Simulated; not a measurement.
A series of runs on KBaBiWO6 (F-43m).

```yaml
crystal:
  lattice:
    - [0.00000, 4.29939, 4.29939]
    - [4.29939, 0.00000, 4.29939]
    - [4.29939, 4.29939, 0.00000]
  atoms:
    - { symbol: K, position: [0.75000, 0.75000, 0.75000] }
    - { symbol: Ba, position: [0.25000, 0.25000, 0.25000] }
    - { symbol: Bi, position: [0.00000, 0.00000, 0.00000] }
    - { symbol: W, position: [0.50000, 0.50000, 0.50000] }
    - { symbol: O, position: [0.72567, 0.27433, 0.27433] }
    - { symbol: O, position: [0.27433, 0.72567, 0.72567] }
    - { symbol: O, position: [0.72567, 0.72567, 0.27433] }
    - { symbol: O, position: [0.27433, 0.27433, 0.72567] }
    - { symbol: O, position: [0.27433, 0.72567, 0.27433] }
    - { symbol: O, position: [0.72567, 0.27433, 0.72567] }
```

The cell is the Materials Project's (PBE, PBE+U or r2SCAN) relaxed one; the ions were relaxed with PBE or PBE+U in the database cell. Spin-orbit coupling is left out unless a run names it.

Gaps on one mesh (2×2×2 mesh, 663 empty bands, screening to 150 eV, PAW set soft_1 files) as the start is changed. Program: an electronic-structure code.

```csv
run,exact-exchange fraction,start gap (eV),G0W0 gap (eV)
PBE,0,2.138,2.960
PBE with 30 % exact exchange,0.3,4.243,3.752
PBE with 50 % exact exchange,0.5,5.742,4.206
PBE with 60 % exact exchange,0.6,6.517,4.416
PBE with 75 % exact exchange,0.75,7.708,4.714
```

**Question.** Fit the last column against the exact-exchange fraction by a straight line and predict the withheld run, PBE with 10 % exact exchange (exact-exchange fraction = 0.1). How good is the prediction?

Least squares: the means are x = 0.43 and y = 4.010 eV; Σ(x − x̄)(y − ȳ) = 0.7931 and Σ(x − x̄)² = 0.338, so the slope is 2.346.

G0W0: 3.001 +2.3464 x eV, with an r.m.s. residual of 0.038 eV. It predicts 3.235 eV; the run gave 3.242 eV, a miss of +0.007 eV, 0 % of the range of the series. The miss is well under the scatter of the fit, which is partly luck.

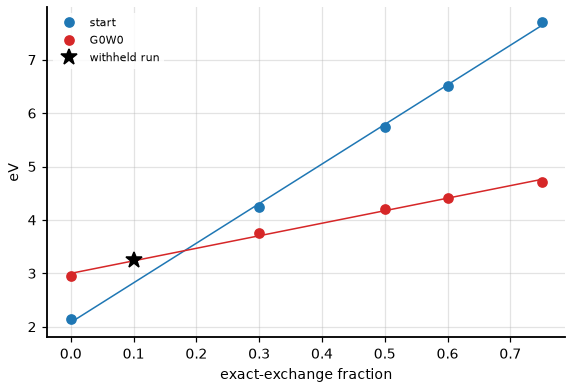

The fit and the withheld run.

The start's gap rises by 7.41 eV per unit and the G0W0 gap by 2.35 eV, 32 % of it: G0W0 removes part of the dependence on its start, not all.

Limits: not at the basis limit; no spin-orbit coupling; coarse k mesh.

Measured cost of this study's runs, whether or not they are used above (G0W0, KBaBiWO6, 10 atoms, k-mesh 2×2×2, cutoff 420 eV, 663 empty bands, screening cutoff 150 eV, contour deformation), all on 1 × NVIDIA H100 80GB HBM3 (shared by up to 6 runs) with 2 threads of AMD EPYC 7R13 (Zen 3), shared host:

| level | runs | wall time |
| --- | --- | --- |
| PBE | 1 | 10 s |
| PBE-type hybrid | 5 | 42 to 84 s each |

[Paths, hosts, dates, memory and timing lines, banners, echoed tables and standing remarks are left out of the program output.]

[Logs are printed without paths, hosts, clocks, repeated set-up lines and the standing remarks that a program may print on its own settings, such as how far it seeks lower states.]

[Runs of the session that timed out or met a known fault of the program may be left out.]

[Cells called generated may have been cut or substituted from an entry of the Crystallography Open Database or the Materials Project.]

[Hosts, paths, dates, database ids (printed as entryN), source tags and the programs' standing remarks are cut or masked in the printed files.]
